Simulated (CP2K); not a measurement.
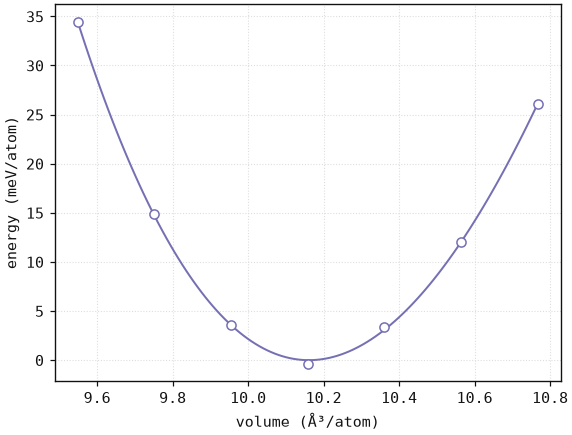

The figure shows the energy against volume for TiC, space group Fm-3m (No. 225).

Cell as given: a = 3.063 Å, b = 3.063 Å, c = 3.063 Å, α = 60.00°, β = 60.00°, γ = 60.00°; 2 atoms.

Method: DFT in Gaussian orbitals with a plane-wave density, no spin polarisation; energies at scaled volumes of the given cell, shape and fractions fixed, counted from the fit's minimum, third-order Birch-Murnaghan fit (CP2K 2026.2). Level: r2SCAN.

- k mesh: 11×11×11
- occupations: Fermi–Dirac
- smearing width: 0.0259 eV
- potentials: GTH SCAN with UZH TZVP basis
- density cutoff: 9184 eV
- program settings: ngrids 4, basis sets Ti TZVP-MOLOPT-SCAN-GTH-q12, basis sets C TZVP-MOLOPT-SCAN-GTH-q4, cutoff ry 675 Ry, rel cutoff ry 60 Ry

Give the fitted equation-of-state parameters.

Answer. A third-order Birch–Murnaghan fit gives V0 = 10.16 Å³/atom, B0 = 262 GPa and B′ = 5.4.

Time and hardware: the r2SCAN equation of state behind this (2 atoms in its input) needed 34 min of wall time on one thread of Arm Neoverse V2. The host was shared with other jobs.
